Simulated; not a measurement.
# BH₃+ (doublet): PBE, revPBE, r2SCAN, PBE0, B3LYP, wB97X-V, wB97M-V, B2PLYP, RPA-PBE over vertical gaps between states and displaced geometries, cc-pVTZ

Aim: run BH₃+ (doublet) with these functionals over vertical gaps between states and displaced geometries, and hold them against the top wave-function level at the same points.

Computed with an electronic-structure code, Gaussian basis. Level: cc-pVTZ, all electrons in the functionals, frozen cores in the correlation of double hybrids and RPA.

Plan: PBE, revPBE, r2SCAN, PBE0, B3LYP, wB97X-V, wB97M-V, B2PLYP, RPA-PBE, at charge 1, doublet; charge 1, quartet; displaced geometry v1; displaced geometry v2 (not every functional at every point).

14 further runs of the same task are left out: 2 for a known fault of the program, 8 that didn't finish, 4 set aside as unsound or not needed.

## Step 1: What is computed

The geometry is a PBE0/def2-TZVP stationary point (not a proven minimum).

4 atoms, charge 1, spin multiplicity 2.

Atoms are counted from 1 here; the program's logs count them from 0.

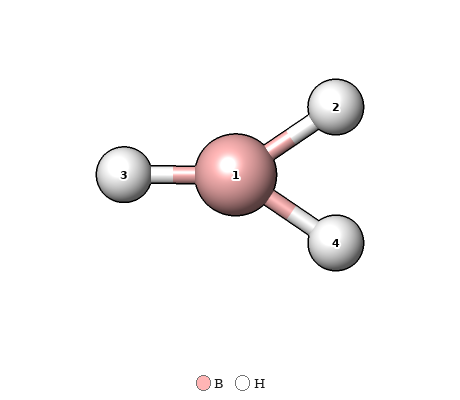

The geometry (boron pink, hydrogen white); atoms are numbered from 1 in the order of the file.

No dispersion term is added; wB97X-V, wB97M-V hold VV10 nonlocal correlation. B3LYP takes the VWN-RPA correlation.

The geometry shown and the zero of energy belong to the point charge 1, doublet. The yardstick, UCCSDT(Q), and other wave-function levels (R restricted, U unrestricted, valence and pair active spaces) come from earlier runs.

## Step 2: PBE, charge 1, doublet

in.yaml

```yaml
crystal:
  periodic: [false, false, false]
  atoms:
    - {symbol: B, position_ang: [0.000000, 0.000000, 0.068140]}
    - {symbol: H, position_ang: [0.000000, 0.717784, -0.986606]}
    - {symbol: H, position_ang: [0.000000, 0.000000, 1.242354]}
    - {symbol: H, position_ang: [0.000000, -0.717784, -0.986606]}
basis:
  gaussian: {orbitals: cc-pVTZ}
total_charge: 1
magnetization: {spin_polarized: true, initial_magnetization: 1}
hamiltonian: {xc: {name: PBE}}
output: {orbitals: {seedname: orbitals}}
```

Launch:

```
$ dft run in.yaml --threads 1 --pin off --events-out ev --progress --plain --max-ram 2393MiB
```

The program printed:

```text
Functional definition: PBE
  name "PBE"
  cite "Perdew, Burke & Ernzerhof, Phys. Rev. Lett. 77, 3865 (1996) doi:10.1103/PhysRevLett.77.3865"
  parent pbe
  parameter kappa = 0.804
  parameter beta = 0.06672455060314922
  exchange = pbe_x(kappa = kappa, mu = beta*pi^2/3)
  correlation = pbe_c(beta = beta)
392 factors; their error is unknown
mean field evaluation 1: about -709.3600 eV, gradient 1.4e1 eV
mean field evaluation 2: about -710.1257 eV, gradient 9.4e0 eV
mean field evaluation 4: about -710.7436 eV, gradient 9.2e-2 eV
mean field evaluation 8: about -710.7290 eV, gradient 7.9e-3 eV
mean field -710.72895539 eV, -26.1188073611 hartree, gradient 4.7e-5 eV, S^2 0.753143; 0 other end points of the search recorded, 0 dependent functions left out
reference -710.72898586 eV, -26.1188084810 hartree; 4, 3 occupied and 68, 69 virtual orbitals, 392 factors
Total energy: -710.72898586 eV, -26.1188084810 hartree
```

Run time: 0.75 s. Hardware: 1 thread of Arm Neoverse V1, shared host.

From the report: ⟨S²⟩ of the determinant 0.753 (pure doublet: 0.75).

## Step 3: PBE, charge 1, quartet

Changes to in.yaml since step 2:

```diff
@@ -10,3 +10,3 @@
 total_charge: 1
-magnetization: {spin_polarized: true, initial_magnetization: 1}
+magnetization: {spin_polarized: true, initial_magnetization: 3}
 hamiltonian: {xc: {name: PBE}}
```

Same command.

The program printed, shortened:

```text
Functional definition: PBE
  name "PBE"
  cite "Perdew, Burke & Ernzerhof, Phys. Rev. Lett. 77, 3865 (1996) doi:10.1103/PhysRevLett.77.3865"
  parent pbe
[...]
392 factors; their error is unknown
[...]
mean field -704.62310970 eV, -25.8944216709 hartree, gradient 2.1e-5 eV, S^2 3.751215; 0 other end points of the search recorded, 0 dependent functions left out
reference -704.62314781 eV, -25.8944230712 hartree; 5, 2 occupied and 67, 70 virtual orbitals, 392 factors
Total energy: -704.62314781 eV, -25.8944230712 hartree
```

Run time: 0.78 s. Hardware: 1 thread of Arm Neoverse V1, shared host.

From the report: ⟨S²⟩ of the determinant 3.751 (pure quartet: 3.75).

From charge 1, doublet: +6.106 eV.

## Step 4: PBE, displaced geometry v1

in.yaml

```yaml
crystal:
  periodic: [false, false, false]
  atoms:
    - {symbol: B, position_ang: [0.000681, -0.000538, 0.074616]}
    - {symbol: H, position_ang: [-0.000152, 0.701104, -0.991284]}
    - {symbol: H, position_ang: [0.047812, 0.042630, 1.195063]}
    - {symbol: H, position_ang: [-0.054965, -0.737968, -1.004094]}
basis:
  gaussian: {orbitals: cc-pVTZ}
total_charge: 1
magnetization: {spin_polarized: true, initial_magnetization: 1}
hamiltonian: {xc: {name: PBE}}
output: {orbitals: {seedname: orbitals}}
```

Launched as before.

The program printed, shortened:

```text
Functional definition: PBE
  name "PBE"
  cite "Perdew, Burke & Ernzerhof, Phys. Rev. Lett. 77, 3865 (1996) doi:10.1103/PhysRevLett.77.3865"
  parent pbe
[...]
392 factors; their error is unknown
[...]
mean field -710.67727407 eV, -26.1169081076 hartree, gradient 7.2e-5 eV, S^2 0.753077; 0 other end points of the search recorded, 0 dependent functions left out
reference -710.67730463 eV, -26.1169092308 hartree; 4, 3 occupied and 68, 69 virtual orbitals, 392 factors
Total energy: -710.67730463 eV, -26.1169092308 hartree
```

It took 0.82 s on 1 thread of Arm Neoverse V1, shared host.

From the report: ⟨S²⟩ of the determinant 0.753 (pure doublet: 0.75).

From charge 1, doublet: +0.052 eV.

## Step 5: PBE, displaced geometry v2

in.yaml

```yaml
crystal:
  periodic: [false, false, false]
  atoms:
    - {symbol: B, position_ang: [0.018817, 0.006921, 0.065471]}
    - {symbol: H, position_ang: [-0.146058, 0.733079, -0.977681]}
    - {symbol: H, position_ang: [-0.069437, -0.017129, 1.243098]}
    - {symbol: H, position_ang: [0.013671, -0.790183, -0.967647]}
basis:
  gaussian: {orbitals: cc-pVTZ}
total_charge: 1
magnetization: {spin_polarized: true, initial_magnetization: 1}
hamiltonian: {xc: {name: PBE}}
output: {orbitals: {seedname: orbitals}}
```

Same command.

The program printed, shortened:

```text
Functional definition: PBE
  name "PBE"
  cite "Perdew, Burke & Ernzerhof, Phys. Rev. Lett. 77, 3865 (1996) doi:10.1103/PhysRevLett.77.3865"
  parent pbe
[...]
392 factors; their error is unknown
[...]
mean field -710.69829315 eV, -26.1176805447 hartree, gradient 3.7e-5 eV, S^2 0.753403; 0 other end points of the search recorded, 0 dependent functions left out
reference -710.69832364 eV, -26.1176816651 hartree; 4, 3 occupied and 68, 69 virtual orbitals, 392 factors
Total energy: -710.69832364 eV, -26.1176816651 hartree
```

Wall time 0.81 s (1 thread of Arm Neoverse V1, shared host).

From the report: ⟨S²⟩ of the determinant 0.753 (pure doublet: 0.75).

From charge 1, doublet: +0.031 eV.

## Step 6: revPBE, charge 1, doublet

in.yaml

```yaml
crystal:
  periodic: [false, false, false]
  atoms:
    - {symbol: B, position_ang: [0.000000, 0.000000, 0.068140]}
    - {symbol: H, position_ang: [0.000000, 0.717784, -0.986606]}
    - {symbol: H, position_ang: [0.000000, 0.000000, 1.242354]}
    - {symbol: H, position_ang: [0.000000, -0.717784, -0.986606]}
basis:
  gaussian: {orbitals: cc-pVTZ}
total_charge: 1
magnetization: {spin_polarized: true, initial_magnetization: 1}
hamiltonian: {xc: {name: revPBE}}
```

The command is unchanged.

The program printed, shortened:

```text
Functional definition: revPBE
  name "revPBE"
  cite "Zhang & Yang, Phys. Rev. Lett. 80, 890 (1998) doi:10.1103/PhysRevLett.80.890"
  cite "Perdew, Burke & Ernzerhof, Phys. Rev. Lett. 77, 3865 (1996) doi:10.1103/PhysRevLett.77.3865"
[...]
392 factors; their error is unknown
[...]
mean field -712.08219242 eV, -26.1685379048 hartree, gradient 3.0e-5 eV, S^2 0.753370; 0 other end points of the search recorded, 0 dependent functions left out
reference -712.08223017 eV, -26.1685392922 hartree; 4, 3 occupied and 68, 69 virtual orbitals, 392 factors
Total energy: -712.08223017 eV, -26.1685392922 hartree
```

It took 0.72 s on 1 thread of Arm Neoverse V1, shared host.

From the report: ⟨S²⟩ of the determinant 0.753 (pure doublet: 0.75).

## Step 7: revPBE, displaced geometry v1

in.yaml

```yaml
crystal:
  periodic: [false, false, false]
  atoms:
    - {symbol: B, position_ang: [0.000681, -0.000538, 0.074616]}
    - {symbol: H, position_ang: [-0.000152, 0.701104, -0.991284]}
    - {symbol: H, position_ang: [0.047812, 0.042630, 1.195063]}
    - {symbol: H, position_ang: [-0.054965, -0.737968, -1.004094]}
basis:
  gaussian: {orbitals: cc-pVTZ}
total_charge: 1
magnetization: {spin_polarized: true, initial_magnetization: 1}
hamiltonian: {xc: {name: revPBE}}
```

Launched as before.

The program printed, shortened:

```text
Functional definition: revPBE
  name "revPBE"
  cite "Zhang & Yang, Phys. Rev. Lett. 80, 890 (1998) doi:10.1103/PhysRevLett.80.890"
  cite "Perdew, Burke & Ernzerhof, Phys. Rev. Lett. 77, 3865 (1996) doi:10.1103/PhysRevLett.77.3865"
[...]
392 factors; their error is unknown
[...]
mean field -712.03054158 eV, -26.1666397715 hartree, gradient 7.0e-5 eV, S^2 0.753303; 0 other end points of the search recorded, 0 dependent functions left out
reference -712.03057945 eV, -26.1666411631 hartree; 4, 3 occupied and 68, 69 virtual orbitals, 392 factors
Total energy: -712.03057945 eV, -26.1666411631 hartree
```

It took 0.78 s on 1 thread of Arm Neoverse V1, shared host.

From the report: ⟨S²⟩ of the determinant 0.753 (pure doublet: 0.75).

From charge 1, doublet: +0.052 eV.

## Step 8: r2SCAN, charge 1, doublet

in.yaml

```yaml
crystal:
  periodic: [false, false, false]
  atoms:
    - {symbol: B, position_ang: [0.000000, 0.000000, 0.068140]}
    - {symbol: H, position_ang: [0.000000, 0.717784, -0.986606]}
    - {symbol: H, position_ang: [0.000000, 0.000000, 1.242354]}
    - {symbol: H, position_ang: [0.000000, -0.717784, -0.986606]}
basis:
  gaussian: {orbitals: cc-pVTZ}
total_charge: 1
magnetization: {spin_polarized: true, initial_magnetization: 1}
hamiltonian: {xc: {name: r2SCAN}}
```

The command is unchanged.

The program printed, shortened:

```text
Functional definition: r2SCAN
  name "r2SCAN"
  cite "Furness, Kaplan, Ning, Perdew & Sun, J. Phys. Chem. Lett. 11, 8208 (2020) doi:10.1021/acs.jpclett.0c02405"
  cite "Furness, Kaplan, Ning, Perdew & Sun, J. Phys. Chem. Lett. 11, 9248 (2020) doi:10.1021/acs.jpclett.0c03077"
  parent r2scan
[...]
392 factors; their error is unknown
[...]
mean field -711.61047433 eV, -26.1512025848 hartree, gradient 8.5e-5 eV, S^2 0.756253; 0 other end points of the search recorded, 0 dependent functions left out
reference -711.61048531 eV, -26.1512029882 hartree; 4, 3 occupied and 68, 69 virtual orbitals, 392 factors
Total energy: -711.61048531 eV, -26.1512029882 hartree
```

It took 1.6 s on 1 thread of Arm Neoverse V1, shared host.

From the report: ⟨S²⟩ of the determinant 0.756 (pure doublet: 0.75).

## Step 9: r2SCAN, charge 1, quartet

Changes to in.yaml since step 8:

```diff
@@ -10,3 +10,3 @@
 total_charge: 1
-magnetization: {spin_polarized: true, initial_magnetization: 1}
+magnetization: {spin_polarized: true, initial_magnetization: 3}
 hamiltonian: {xc: {name: r2SCAN}}
```

The command is unchanged.

The program printed, shortened:

```text
Functional definition: r2SCAN
  name "r2SCAN"
  cite "Furness, Kaplan, Ning, Perdew & Sun, J. Phys. Chem. Lett. 11, 8208 (2020) doi:10.1021/acs.jpclett.0c02405"
  cite "Furness, Kaplan, Ning, Perdew & Sun, J. Phys. Chem. Lett. 11, 9248 (2020) doi:10.1021/acs.jpclett.0c03077"
  parent r2scan
[...]
392 factors; their error is unknown
[...]
mean field -705.54790290 eV, -25.9284071939 hartree, gradient 3.6e-5 eV, S^2 3.752996; 0 other end points of the search recorded, 0 dependent functions left out
reference -705.54791592 eV, -25.9284076727 hartree; 5, 2 occupied and 67, 70 virtual orbitals, 392 factors
Total energy: -705.54791592 eV, -25.9284076727 hartree
```

It took 1.5 s on 1 thread of Arm Neoverse V1, shared host.

From the report: ⟨S²⟩ of the determinant 3.753 (pure quartet: 3.75).

From charge 1, doublet: +6.063 eV.

## Step 10: r2SCAN, displaced geometry v1

in.yaml

```yaml
crystal:
  periodic: [false, false, false]
  atoms:
    - {symbol: B, position_ang: [0.000681, -0.000538, 0.074616]}
    - {symbol: H, position_ang: [-0.000152, 0.701104, -0.991284]}
    - {symbol: H, position_ang: [0.047812, 0.042630, 1.195063]}
    - {symbol: H, position_ang: [-0.054965, -0.737968, -1.004094]}
basis:
  gaussian: {orbitals: cc-pVTZ}
total_charge: 1
magnetization: {spin_polarized: true, initial_magnetization: 1}
hamiltonian: {xc: {name: r2SCAN}}
```

Launched as before.

The program printed, shortened:

```text
Functional definition: r2SCAN
  name "r2SCAN"
  cite "Furness, Kaplan, Ning, Perdew & Sun, J. Phys. Chem. Lett. 11, 8208 (2020) doi:10.1021/acs.jpclett.0c02405"
  cite "Furness, Kaplan, Ning, Perdew & Sun, J. Phys. Chem. Lett. 11, 9248 (2020) doi:10.1021/acs.jpclett.0c03077"
  parent r2scan
[...]
392 factors; their error is unknown
[...]
mean field -711.56488734 eV, -26.1495272937 hartree, gradient 3.1e-5 eV, S^2 0.756114; 0 other end points of the search recorded, 0 dependent functions left out
reference -711.56489834 eV, -26.1495276980 hartree; 4, 3 occupied and 68, 69 virtual orbitals, 392 factors
Total energy: -711.56489834 eV, -26.1495276980 hartree
```

Run time: 1.6 s. Hardware: 1 thread of Arm Neoverse V1, shared host.

From the report: ⟨S²⟩ of the determinant 0.756 (pure doublet: 0.75).

From charge 1, doublet: +0.046 eV.

## Step 11: r2SCAN, displaced geometry v2

in.yaml

```yaml
crystal:
  periodic: [false, false, false]
  atoms:
    - {symbol: B, position_ang: [0.018817, 0.006921, 0.065471]}
    - {symbol: H, position_ang: [-0.146058, 0.733079, -0.977681]}
    - {symbol: H, position_ang: [-0.069437, -0.017129, 1.243098]}
    - {symbol: H, position_ang: [0.013671, -0.790183, -0.967647]}
basis:
  gaussian: {orbitals: cc-pVTZ}
total_charge: 1
magnetization: {spin_polarized: true, initial_magnetization: 1}
hamiltonian: {xc: {name: r2SCAN}}
```

Same command.

The program printed, shortened:

```text
Functional definition: r2SCAN
  name "r2SCAN"
  cite "Furness, Kaplan, Ning, Perdew & Sun, J. Phys. Chem. Lett. 11, 8208 (2020) doi:10.1021/acs.jpclett.0c02405"
  cite "Furness, Kaplan, Ning, Perdew & Sun, J. Phys. Chem. Lett. 11, 9248 (2020) doi:10.1021/acs.jpclett.0c03077"
  parent r2scan
[...]
392 factors; their error is unknown
[...]
mean field -711.57161341 eV, -26.1497744723 hartree, gradient 6.7e-5 eV, S^2 0.756773; 0 other end points of the search recorded, 0 dependent functions left out
reference -711.57162440 eV, -26.1497748761 hartree; 4, 3 occupied and 68, 69 virtual orbitals, 392 factors
Total energy: -711.57162440 eV, -26.1497748761 hartree
```

It took 1.6 s on 1 thread of Arm Neoverse V1, shared host.

From the report: ⟨S²⟩ of the determinant 0.757 (pure doublet: 0.75).

From charge 1, doublet: +0.039 eV.

## Step 12: PBE0, charge 1, doublet

in.yaml

```yaml
crystal:
  periodic: [false, false, false]
  atoms:
    - {symbol: B, position_ang: [0.000000, 0.000000, 0.068140]}
    - {symbol: H, position_ang: [0.000000, 0.717784, -0.986606]}
    - {symbol: H, position_ang: [0.000000, 0.000000, 1.242354]}
    - {symbol: H, position_ang: [0.000000, -0.717784, -0.986606]}
basis:
  gaussian: {orbitals: cc-pVTZ}
total_charge: 1
magnetization: {spin_polarized: true, initial_magnetization: 1}
hamiltonian: {xc: {name: PBE0}}
output: {orbitals: {seedname: orbitals}}
```

The command is unchanged.

The program printed, shortened:

```text
Functional definition: PBE0
  name "PBE0"
  cite "Adamo & Barone, J. Chem. Phys. 110, 6158 (1999) doi:10.1063/1.478522"
  cite "Perdew, Burke & Ernzerhof, Phys. Rev. Lett. 77, 3865 (1996) doi:10.1103/PhysRevLett.77.3865"
  parent pbe
[...]
392 factors; their error is unknown
[...]
mean field -711.01511217 eV, -26.1293234288 hartree, gradient 3.7e-5 eV, S^2 0.754141; 0 other end points of the search recorded, 0 dependent functions left out
reference -711.01513506 eV, -26.1293242700 hartree; 4, 3 occupied and 68, 69 virtual orbitals, 392 factors
Total energy: -711.01513506 eV, -26.1293242700 hartree
```

Wall time 0.69 s (1 thread of Arm Neoverse V1, shared host).

From the report: ⟨S²⟩ of the determinant 0.754 (pure doublet: 0.75).

## Step 13: PBE0, charge 1, quartet

Changes to in.yaml since step 12:

```diff
@@ -10,3 +10,3 @@
 total_charge: 1
-magnetization: {spin_polarized: true, initial_magnetization: 1}
+magnetization: {spin_polarized: true, initial_magnetization: 3}
 hamiltonian: {xc: {name: PBE0}}
```

The command is unchanged.

The program printed, shortened:

```text
Functional definition: PBE0
  name "PBE0"
  cite "Adamo & Barone, J. Chem. Phys. 110, 6158 (1999) doi:10.1063/1.478522"
  cite "Perdew, Burke & Ernzerhof, Phys. Rev. Lett. 77, 3865 (1996) doi:10.1103/PhysRevLett.77.3865"
  parent pbe
[...]
392 factors; their error is unknown
[...]
mean field -704.79214871 eV, -25.9006337399 hartree, gradient 1.3e-5 eV, S^2 3.751450; 0 other end points of the search recorded, 0 dependent functions left out
reference -704.79217724 eV, -25.9006347884 hartree; 5, 2 occupied and 67, 70 virtual orbitals, 392 factors
Total energy: -704.79217724 eV, -25.9006347884 hartree
```

Wall time 0.84 s (1 thread of Arm Neoverse V1, shared host).

From the report: ⟨S²⟩ of the determinant 3.751 (pure quartet: 3.75).

From charge 1, doublet: +6.223 eV.

[end of part 1 of 3]
